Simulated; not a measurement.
# VCl+ (quartet): PBE, r2SCAN, PBE0, B3LYP, wB97M-V, B2PLYP, RPA-PBE over vertical gaps between states, def2-SVP

Aim: run VCl+ (quartet) with these functionals over vertical gaps between states, and hold them against the top wave-function level at the same points.

Program: an electronic-structure code, Gaussian basis. Level of theory: def2-SVP, all electrons in the functionals, frozen cores in the correlation of double hybrids and RPA. These are calculated values, not measurements.

The runs, in order: PBE, r2SCAN, PBE0, B3LYP, wB97M-V, B2PLYP, RPA-PBE, at charge 1, quartet; charge 1, doublet; charge 1, sextet.

11 further runs of the same task are left out: 7 for a known fault of the program, 1 that didn't finish, 3 set aside as unsound or not needed.

**1. What is computed**

The geometry is a PBE0/def2-TZVP stationary point (not a proven minimum).

2 atoms, charge 1, spin multiplicity 4.

Atoms are counted from 1 here; the program's logs count them from 0.

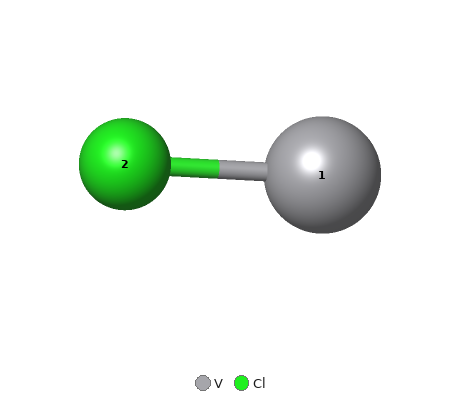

The structure; vanadium grey, chlorine green; atoms are numbered from 1 in the order of the file.

No dispersion term is added; wB97M-V holds VV10 nonlocal correlation. B3LYP takes the VWN-RPA correlation.

The geometry shown and the zero of energy belong to the point charge 1, quartet. The yardstick, RCCSDTQ, and other wave-function levels (R restricted, U unrestricted, valence and pair active spaces) come from earlier runs.

**2. PBE, charge 1, quartet**

in.yaml

```yaml
crystal:
  periodic: [false, false, false]
  atoms:
    - {symbol: V, position_ang: [0.000000, 0.000000, 0.000000]}
    - {symbol: Cl, position_ang: [0.000000, 0.000000, 2.124000]}
basis:
  gaussian: {orbitals: def2-SVP}
total_charge: 1
magnetization: {spin_polarized: true, initial_magnetization: 3}
hamiltonian: {xc: {name: PBE}}
output: {orbitals: {seedname: orbitals}}
```

Command:

```
$ dft run in.yaml --threads 1 --pin off --events-out ev --progress --plain --max-ram 4096MiB --backend cpu
```

Standard output:

```text
Functional definition: PBE
  name "PBE"
  cite "Perdew, Burke & Ernzerhof, Phys. Rev. Lett. 77, 3865 (1996) doi:10.1103/PhysRevLett.77.3865"
  parent pbe
  parameter kappa = 0.804
  parameter beta = 0.06672455060314922
  exchange = pbe_x(kappa = kappa, mu = beta*pi^2/3)
  correlation = pbe_c(beta = beta)
577 factors; their error is unknown
mean field evaluation 1: about -38179.1165 eV, gradient 2.9e1 eV
mean field evaluation 2: about -38173.7417 eV, gradient 3.8e1 eV
mean field evaluation 4: about -38180.4855 eV, gradient 2.6e1 eV
mean field evaluation 8: about -38183.8696 eV, gradient 6.4e-1 eV
mean field evaluation 16: about -38183.8493 eV, gradient 9.4e-4 eV
mean field evaluation 32: about -38183.9189 eV, gradient 2.3e-5 eV
mean field evaluation 64: about -38183.8493 eV, gradient 7.6e-5 eV
mean field evaluation 96: about -38182.3339 eV, gradient 2.7e0 eV
mean field evaluation 128: about -38183.5671 eV, gradient 6.7e-1 eV
mean field evaluation 160: about -38183.9229 eV, gradient 3.6e-1 eV
mean field evaluation 192: about -38183.8546 eV, gradient 1.8e0 eV
mean field -38183.91886450 eV, -1403.2331362806 hartree, gradient 7.7e-6 eV, S^2 3.798569; 19 other end points of the search recorded, 0 dependent functions left out
reference -38183.91895258 eV, -1403.2331395175 hartree; 21, 18 occupied and 28, 31 virtual orbitals, 577 factors
Total energy: -38183.91895258 eV, -1403.2331395175 hartree
```

It took 17 s on 1 thread of AMD EPYC 7R13, shared host.

From the report: ⟨S²⟩ of the determinant 3.799 (pure quartet: 3.75).

**3. PBE, charge 1, doublet**

Changes to in.yaml since step 2:

```diff
@@ -8,3 +8,3 @@
 total_charge: 1
-magnetization: {spin_polarized: true, initial_magnetization: 3}
+magnetization: {spin_polarized: true, initial_magnetization: 1}
 hamiltonian: {xc: {name: PBE}}
```

Launched as before.

Standard output, shortened:

```text
Functional definition: PBE
  name "PBE"
  cite "Perdew, Burke & Ernzerhof, Phys. Rev. Lett. 77, 3865 (1996) doi:10.1103/PhysRevLett.77.3865"
  parent pbe
[...]
577 factors; their error is unknown
[...]
mean field -38183.04414252 eV, -1403.2009908406 hartree, gradient 1.2e-6 eV, S^2 1.748446; 21 other end points of the search recorded, 0 dependent functions left out
reference -38183.04422571 eV, -1403.2009938978 hartree; 20, 19 occupied and 29, 30 virtual orbitals, 577 factors
Total energy: -38183.04422571 eV, -1403.2009938978 hartree
```

Run time: 45 s. Hardware: 1 thread of AMD EPYC 7R13, shared host.

From the report: ⟨S²⟩ of the determinant 1.748 (pure doublet: 0.75). The determinant is far from a pure spin state, so its energy mixes those of several spin states (harmless only where they are near-degenerate, as at dissociation).

From charge 1, quartet: +84.4 kJ/mol.

**4. PBE, charge 1, sextet**

Changes to in.yaml since step 3:

```diff
@@ -8,3 +8,3 @@
 total_charge: 1
-magnetization: {spin_polarized: true, initial_magnetization: 1}
+magnetization: {spin_polarized: true, initial_magnetization: 5}
 hamiltonian: {xc: {name: PBE}}
```

Same command.

Standard output, shortened:

```text
Functional definition: PBE
  name "PBE"
  cite "Perdew, Burke & Ernzerhof, Phys. Rev. Lett. 77, 3865 (1996) doi:10.1103/PhysRevLett.77.3865"
  parent pbe
[...]
577 factors; their error is unknown
[...]
mean field -38180.13491854 eV, -1403.0940788315 hartree, gradient 1.2e-6 eV, S^2 8.753612; 11 other end points of the search recorded, 0 dependent functions left out
reference -38180.13496465 eV, -1403.0940805258 hartree; 22, 17 occupied and 27, 32 virtual orbitals, 577 factors
Total energy: -38180.13496465 eV, -1403.0940805258 hartree
```

Run time: 16 s. Hardware: 1 thread of AMD EPYC 7R13, shared host.

From the report: ⟨S²⟩ of the determinant 8.754 (pure sextet: 8.75).

From charge 1, quartet: +365.1 kJ/mol.

**5. r2SCAN, charge 1, quartet**

in.yaml

```yaml
crystal:
  periodic: [false, false, false]
  atoms:
    - {symbol: V, position_ang: [0.000000, 0.000000, 0.000000]}
    - {symbol: Cl, position_ang: [0.000000, 0.000000, 2.124000]}
basis:
  gaussian: {orbitals: def2-SVP}
total_charge: 1
magnetization: {spin_polarized: true, initial_magnetization: 3}
hamiltonian: {xc: {name: r2SCAN}}
```

The command is unchanged.

Standard output, shortened:

```text
Functional definition: r2SCAN
  name "r2SCAN"
  cite "Furness, Kaplan, Ning, Perdew & Sun, J. Phys. Chem. Lett. 11, 8208 (2020) doi:10.1021/acs.jpclett.0c02405"
  cite "Furness, Kaplan, Ning, Perdew & Sun, J. Phys. Chem. Lett. 11, 9248 (2020) doi:10.1021/acs.jpclett.0c03077"
  parent r2scan
[...]
577 factors; their error is unknown
[...]
mean field -38193.97530699 eV, -1403.6027037257 hartree, gradient 8.4e-6 eV, S^2 3.790540; 18 other end points of the search recorded, 0 dependent functions left out
reference -38193.97536131 eV, -1403.6027057217 hartree; 21, 18 occupied and 28, 31 virtual orbitals, 577 factors
Total energy: -38193.97536131 eV, -1403.6027057217 hartree
```

It took 39 s on 1 thread of AMD EPYC 7R13, shared host.

From the report: ⟨S²⟩ of the determinant 3.791 (pure quartet: 3.75).

**6. r2SCAN, charge 1, doublet**

Changes to in.yaml since step 5:

```diff
@@ -8,3 +8,3 @@
 total_charge: 1
-magnetization: {spin_polarized: true, initial_magnetization: 3}
+magnetization: {spin_polarized: true, initial_magnetization: 1}
 hamiltonian: {xc: {name: r2SCAN}}
```

The command is unchanged.

Standard output, shortened:

```text
Functional definition: r2SCAN
  name "r2SCAN"
  cite "Furness, Kaplan, Ning, Perdew & Sun, J. Phys. Chem. Lett. 11, 8208 (2020) doi:10.1021/acs.jpclett.0c02405"
  cite "Furness, Kaplan, Ning, Perdew & Sun, J. Phys. Chem. Lett. 11, 9248 (2020) doi:10.1021/acs.jpclett.0c03077"
  parent r2scan
[...]
577 factors; their error is unknown
[...]
mean field -38192.97111276 eV, -1403.5658002682 hartree, gradient 1.9e-6 eV, S^2 1.757367; 24 other end points of the search recorded, 0 dependent functions left out
reference -38192.97116298 eV, -1403.5658021140 hartree; 20, 19 occupied and 29, 30 virtual orbitals, 577 factors
Total energy: -38192.97116298 eV, -1403.5658021140 hartree
```

Run time: 1.9 min. Hardware: 1 thread of AMD EPYC 7R13, shared host.

From the report: ⟨S²⟩ of the determinant 1.757 (pure doublet: 0.75). The determinant is far from a pure spin state, so its energy mixes those of several spin states (harmless only where they are near-degenerate, as at dissociation).

From charge 1, quartet: +96.9 kJ/mol.

**7. r2SCAN, charge 1, sextet**

Changes to in.yaml since step 6:

```diff
@@ -8,3 +8,3 @@
 total_charge: 1
-magnetization: {spin_polarized: true, initial_magnetization: 1}
+magnetization: {spin_polarized: true, initial_magnetization: 5}
 hamiltonian: {xc: {name: r2SCAN}}
```

Launched as before.

Standard output, shortened:

```text
Functional definition: r2SCAN
  name "r2SCAN"
  cite "Furness, Kaplan, Ning, Perdew & Sun, J. Phys. Chem. Lett. 11, 8208 (2020) doi:10.1021/acs.jpclett.0c02405"
  cite "Furness, Kaplan, Ning, Perdew & Sun, J. Phys. Chem. Lett. 11, 9248 (2020) doi:10.1021/acs.jpclett.0c03077"
  parent r2scan
[...]
577 factors; their error is unknown
[...]
mean field -38190.26570259 eV, -1403.4663782782 hartree, gradient 5.9e-6 eV, S^2 8.755933; 14 other end points of the search recorded, 0 dependent functions left out
reference -38190.26571699 eV, -1403.4663788075 hartree; 22, 17 occupied and 27, 32 virtual orbitals, 577 factors
Total energy: -38190.26571699 eV, -1403.4663788075 hartree
```

It took 29 s on 1 thread of AMD EPYC 7R13, shared host.

From the report: ⟨S²⟩ of the determinant 8.756 (pure sextet: 8.75).

From charge 1, quartet: +357.9 kJ/mol.

**8. PBE0, charge 1, quartet**

Changes to in.yaml since step 7:

```diff
@@ -8,3 +8,4 @@
 total_charge: 1
-magnetization: {spin_polarized: true, initial_magnetization: 5}
-hamiltonian: {xc: {name: r2SCAN}}
+magnetization: {spin_polarized: true, initial_magnetization: 3}
+hamiltonian: {xc: {name: PBE0}}
+output: {orbitals: {seedname: orbitals}}
```

The command is unchanged.

Standard output, shortened:

```text
Functional definition: PBE0
  name "PBE0"
  cite "Adamo & Barone, J. Chem. Phys. 110, 6158 (1999) doi:10.1063/1.478522"
  cite "Perdew, Burke & Ernzerhof, Phys. Rev. Lett. 77, 3865 (1996) doi:10.1103/PhysRevLett.77.3865"
  parent pbe
[...]
508 factors; integrals over basis functions are off by at most 8.5e-4 eV
[...]
mean field -38185.64206534 eV, -1403.2964627434 hartree, gradient 1.9e-6 eV, S^2 3.774953; 6 other end points of the search recorded, 0 dependent functions left out
reference -38185.64214167 eV, -1403.2964655484 hartree; 21, 18 occupied and 28, 31 virtual orbitals, 508 factors
Total energy: -38185.64214167 eV, -1403.2964655484 hartree
```

Wall time 9.5 s (1 thread of AMD EPYC 7R13, shared host).

From the report: ⟨S²⟩ of the determinant 3.775 (pure quartet: 3.75).

**9. PBE0, charge 1, doublet**

Changes to in.yaml since step 8:

```diff
@@ -8,3 +8,3 @@
 total_charge: 1
-magnetization: {spin_polarized: true, initial_magnetization: 3}
+magnetization: {spin_polarized: true, initial_magnetization: 1}
 hamiltonian: {xc: {name: PBE0}}
```

Same command.

Standard output, shortened:

```text
Functional definition: PBE0
  name "PBE0"
  cite "Adamo & Barone, J. Chem. Phys. 110, 6158 (1999) doi:10.1063/1.478522"
  cite "Perdew, Burke & Ernzerhof, Phys. Rev. Lett. 77, 3865 (1996) doi:10.1103/PhysRevLett.77.3865"
  parent pbe
[...]
508 factors; integrals over basis functions are off by at most 8.5e-4 eV
[...]
mean field -38184.71151558 eV, -1403.2622656706 hartree, gradient 5.9e-6 eV, S^2 1.753130; 9 other end points of the search recorded, 0 dependent functions left out
reference -38184.71159063 eV, -1403.2622684285 hartree; 20, 19 occupied and 29, 30 virtual orbitals, 508 factors
Total energy: -38184.71159063 eV, -1403.2622684285 hartree
```

It took 21 s on 1 thread of AMD EPYC 7R13, shared host.

From the report: ⟨S²⟩ of the determinant 1.753 (pure doublet: 0.75). The determinant is far from a pure spin state, so its energy mixes those of several spin states (harmless only where they are near-degenerate, as at dissociation).

From charge 1, quartet: +89.8 kJ/mol.

Orbitals, density, ELF and potential are computed afterwards from the orbital file.

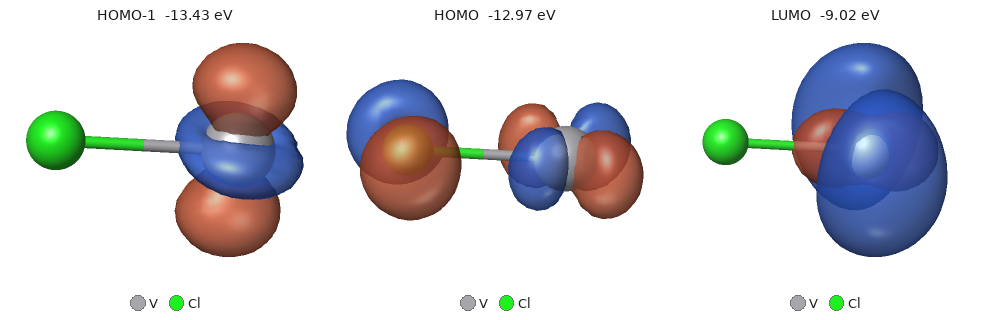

Frontier orbitals at PBE0/def2-SVP (alpha spin); each surface holds 70 % of the orbital's density, blue and red mark the sign.

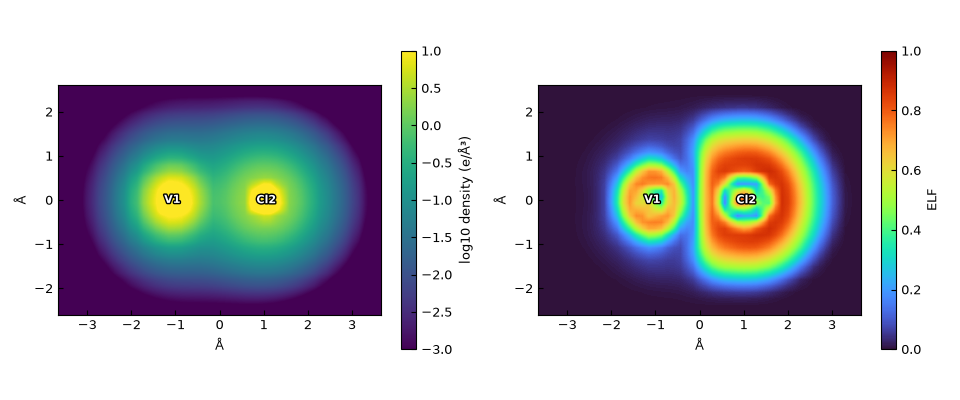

Density (left) and ELF (right) in a plane through or near 2 of the atoms.

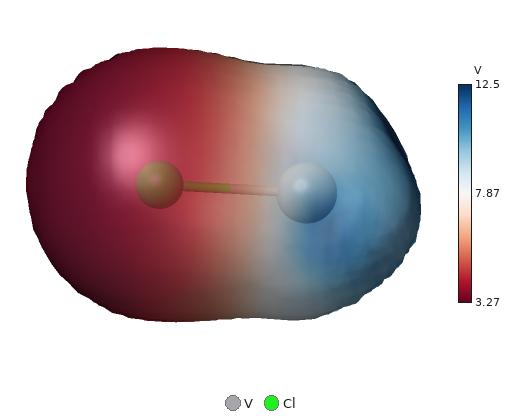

The potential that a unit positive charge feels on the 0.002 e/bohr³ surface, from 3.27 V near Cl2 to 12.47 V near V1.

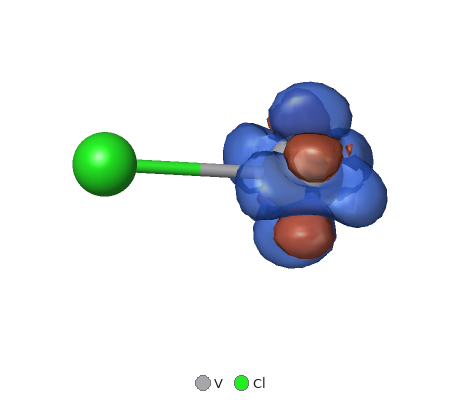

Spin density at ±0.2 e/Å³ (alpha excess blue, beta excess red).

**10. PBE0, charge 1, sextet**

Changes to in.yaml since step 9:

```diff
@@ -8,3 +8,3 @@
 total_charge: 1
-magnetization: {spin_polarized: true, initial_magnetization: 1}
+magnetization: {spin_polarized: true, initial_magnetization: 5}
 hamiltonian: {xc: {name: PBE0}}
```

Same command.

Standard output, shortened:

```text
Functional definition: PBE0
  name "PBE0"
  cite "Adamo & Barone, J. Chem. Phys. 110, 6158 (1999) doi:10.1063/1.478522"
  cite "Perdew, Burke & Ernzerhof, Phys. Rev. Lett. 77, 3865 (1996) doi:10.1103/PhysRevLett.77.3865"
  parent pbe
[...]
508 factors; integrals over basis functions are off by at most 8.5e-4 eV
[...]
mean field -38182.15442650 eV, -1403.1682943801 hartree, gradient 4.4e-6 eV, S^2 8.754728; 4 other end points of the search recorded, 0 dependent functions left out
reference -38182.15445798 eV, -1403.1682955368 hartree; 22, 17 occupied and 27, 32 virtual orbitals, 508 factors
Total energy: -38182.15445798 eV, -1403.1682955368 hartree
```

Wall time 6 s (1 thread of AMD EPYC 7R13, shared host).

From the report: ⟨S²⟩ of the determinant 8.755 (pure sextet: 8.75).

From charge 1, quartet: +336.5 kJ/mol.

**11. B3LYP, charge 1, quartet**

in.yaml

```yaml
crystal:
  periodic: [false, false, false]
  atoms:
    - {symbol: V, position_ang: [0.000000, 0.000000, 0.000000]}
    - {symbol: Cl, position_ang: [0.000000, 0.000000, 2.124000]}
basis:
  gaussian: {orbitals: def2-SVP}
total_charge: 1
magnetization: {spin_polarized: true, initial_magnetization: 3}
hamiltonian: {xc: {name: B3LYP}}
```

Launched as before.

Standard output, shortened:

```text
Functional definition: B3LYP
  name "B3LYP"
  cite "Stephens, Devlin, Chabalowski & Frisch, J. Phys. Chem. 98, 11623 (1994) doi:10.1021/j100096a001"
  cite "Becke, Phys. Rev. A 38, 3098 (1988) doi:10.1103/PhysRevA.38.3098"
  cite "Lee, Yang & Parr, Phys. Rev. B 37, 785 (1988) doi:10.1103/PhysRevB.37.785"
  cite "Vosko, Wilk & Nusair, Can. J. Phys. 58, 1200 (1980) doi:10.1139/p80-159"
[...]
508 factors; integrals over basis functions are off by at most 8.5e-4 eV
[...]
mean field -38196.16012337 eV, -1403.6829942468 hartree, gradient 4.4e-6 eV, S^2 3.776256; 6 other end points of the search recorded, 0 dependent functions left out
reference -38196.16043075 eV, -1403.6830055425 hartree; 21, 18 occupied and 28, 31 virtual orbitals, 508 factors
Total energy: -38196.16043075 eV, -1403.6830055425 hartree
```

Wall time 12 s (1 thread of AMD EPYC 7R13, shared host).

From the report: ⟨S²⟩ of the determinant 3.776 (pure quartet: 3.75).

**12. B3LYP, charge 1, doublet**

Changes to in.yaml since step 11:

```diff
@@ -8,3 +8,3 @@
 total_charge: 1
-magnetization: {spin_polarized: true, initial_magnetization: 3}
+magnetization: {spin_polarized: true, initial_magnetization: 1}
 hamiltonian: {xc: {name: B3LYP}}
```

The command is unchanged.

Standard output, shortened:

```text
Functional definition: B3LYP
  name "B3LYP"
  cite "Stephens, Devlin, Chabalowski & Frisch, J. Phys. Chem. 98, 11623 (1994) doi:10.1021/j100096a001"
  cite "Becke, Phys. Rev. A 38, 3098 (1988) doi:10.1103/PhysRevA.38.3098"
  cite "Lee, Yang & Parr, Phys. Rev. B 37, 785 (1988) doi:10.1103/PhysRevB.37.785"
  cite "Vosko, Wilk & Nusair, Can. J. Phys. 58, 1200 (1980) doi:10.1139/p80-159"
[...]
508 factors; integrals over basis functions are off by at most 8.5e-4 eV
[...]
mean field -38195.31879770 eV, -1403.6520760985 hartree, gradient 5.7e-6 eV, S^2 1.752522; 14 other end points of the search recorded, 0 dependent functions left out
reference -38195.31908930 eV, -1403.6520868145 hartree; 20, 19 occupied and 29, 30 virtual orbitals, 508 factors
Total energy: -38195.31908930 eV, -1403.6520868145 hartree
```

Wall time 48 s (1 thread of AMD EPYC 7R13, shared host).

From the report: ⟨S²⟩ of the determinant 1.753 (pure doublet: 0.75). The determinant is far from a pure spin state, so its energy mixes those of several spin states (harmless only where they are near-degenerate, as at dissociation).

From charge 1, quartet: +81.2 kJ/mol.

**13. B3LYP, charge 1, sextet**

Changes to in.yaml since step 12:

```diff
@@ -8,3 +8,3 @@
 total_charge: 1
-magnetization: {spin_polarized: true, initial_magnetization: 1}
+magnetization: {spin_polarized: true, initial_magnetization: 5}
 hamiltonian: {xc: {name: B3LYP}}
```

The command is unchanged.

Standard output, shortened:

```text
Functional definition: B3LYP
  name "B3LYP"
  cite "Stephens, Devlin, Chabalowski & Frisch, J. Phys. Chem. 98, 11623 (1994) doi:10.1021/j100096a001"
  cite "Becke, Phys. Rev. A 38, 3098 (1988) doi:10.1103/PhysRevA.38.3098"
  cite "Lee, Yang & Parr, Phys. Rev. B 37, 785 (1988) doi:10.1103/PhysRevB.37.785"
  cite "Vosko, Wilk & Nusair, Can. J. Phys. 58, 1200 (1980) doi:10.1139/p80-159"
[...]
508 factors; integrals over basis functions are off by at most 8.5e-4 eV
[...]
mean field -38192.59181842 eV, -1403.5518614585 hartree, gradient 6.0e-6 eV, S^2 8.753360; 3 other end points of the search recorded, 0 dependent functions left out
reference -38192.59201519 eV, -1403.5518686895 hartree; 22, 17 occupied and 27, 32 virtual orbitals, 508 factors
Total energy: -38192.59201519 eV, -1403.5518686895 hartree
```

It took 7 s on 1 thread of AMD EPYC 7R13, shared host.

From the report: ⟨S²⟩ of the determinant 8.753 (pure sextet: 8.75).

From charge 1, quartet: +344.3 kJ/mol.

**14. wB97M-V, charge 1, quartet**

Changes to in.yaml since step 13:

```diff
@@ -8,3 +8,4 @@
 total_charge: 1
-magnetization: {spin_polarized: true, initial_magnetization: 5}
-hamiltonian: {xc: {name: B3LYP}}
+magnetization: {spin_polarized: true, initial_magnetization: 3}
+hamiltonian: {xc: {name: wB97M-V}}
+output: {orbitals: {seedname: orbitals}}
```

Launched as before.

Standard output, shortened:

```text
Functional definition: wB97M-V
  name "wB97M-V"
  cite "Mardirossian & Head-Gordon, J. Chem. Phys. 144, 214110 (2016) doi:10.1063/1.4952647"
  cite "Becke, J. Chem. Phys. 107, 8554 (1997) doi:10.1063/1.475007"
  cite "Vydrov & Van Voorhis, J. Chem. Phys. 133, 244103 (2010) doi:10.1063/1.3521275"
  # Of w^i u^j: cxij and so on, Table III.
[...]
  gx(w, u) = 1 - cx + cx01*u + cx10*w
  gss(w, u) = css00 + css04*u^4 + css10*w + css20*w^2 + css43*w^4*u^3
  gos(w, u) = cos00 + cos10*w + (cos20 + cos21*u)*w^2 + (cos60 + cos61*u)*w^6
[...]
      + integral(e_c_pw_mod_opposite_spin*gos(b97_w_opposite, b97_u_opposite)) + vv10(b, c)
508 factors; integrals over basis functions are off by at most 8.5e-4 eV
90 factors; integrals over basis functions are off by at most 3.1e-4 eV
[...]
mean field -38193.12060788 eV, -1403.5712941125 hartree, gradient 6.6e-6 eV, S^2 3.765946; 6 other end points of the search recorded, 0 dependent functions left out
reference -38193.12072343 eV, -1403.5712983592 hartree; 21, 18 occupied and 28, 31 virtual orbitals, 508 factors
Total energy: -38193.12072343 eV, -1403.5712983592 hartree
```

It took 39 s on 1 thread of AMD EPYC 7R13, shared host; peak memory 0.28 GiB.

From the report: ⟨S²⟩ of the determinant 3.766 (pure quartet: 3.75).

**15. wB97M-V, charge 1, doublet**

Changes to in.yaml since step 14:

```diff
@@ -8,3 +8,3 @@
 total_charge: 1
-magnetization: {spin_polarized: true, initial_magnetization: 3}
+magnetization: {spin_polarized: true, initial_magnetization: 1}
 hamiltonian: {xc: {name: wB97M-V}}
```

Same command.

Standard output, shortened:

```text
Functional definition: wB97M-V
  name "wB97M-V"
  cite "Mardirossian & Head-Gordon, J. Chem. Phys. 144, 214110 (2016) doi:10.1063/1.4952647"
  cite "Becke, J. Chem. Phys. 107, 8554 (1997) doi:10.1063/1.475007"
  cite "Vydrov & Van Voorhis, J. Chem. Phys. 133, 244103 (2010) doi:10.1063/1.3521275"
  # Of w^i u^j: cxij and so on, Table III.
[...]
  gx(w, u) = 1 - cx + cx01*u + cx10*w
  gss(w, u) = css00 + css04*u^4 + css10*w + css20*w^2 + css43*w^4*u^3
  gos(w, u) = cos00 + cos10*w + (cos20 + cos21*u)*w^2 + (cos60 + cos61*u)*w^6
[...]
      + integral(e_c_pw_mod_opposite_spin*gos(b97_w_opposite, b97_u_opposite)) + vv10(b, c)
508 factors; integrals over basis functions are off by at most 8.5e-4 eV
90 factors; integrals over basis functions are off by at most 3.1e-4 eV
[...]
mean field -38192.17369361 eV, -1403.5364956552 hartree, gradient 9.1e-7 eV, S^2 1.753855; 9 other end points of the search recorded, 0 dependent functions left out
reference -38192.17380569 eV, -1403.5364997740 hartree; 20, 19 occupied and 29, 30 virtual orbitals, 508 factors
Total energy: -38192.17380569 eV, -1403.5364997740 hartree
```

It took 96 s on 1 thread of AMD EPYC 7R13, shared host; peak memory 0.28 GiB.

From the report: ⟨S²⟩ of the determinant 1.754 (pure doublet: 0.75). The determinant is far from a pure spin state, so its energy mixes those of several spin states (harmless only where they are near-degenerate, as at dissociation).

From charge 1, quartet: +91.4 kJ/mol.

[end of part 1 of 2]
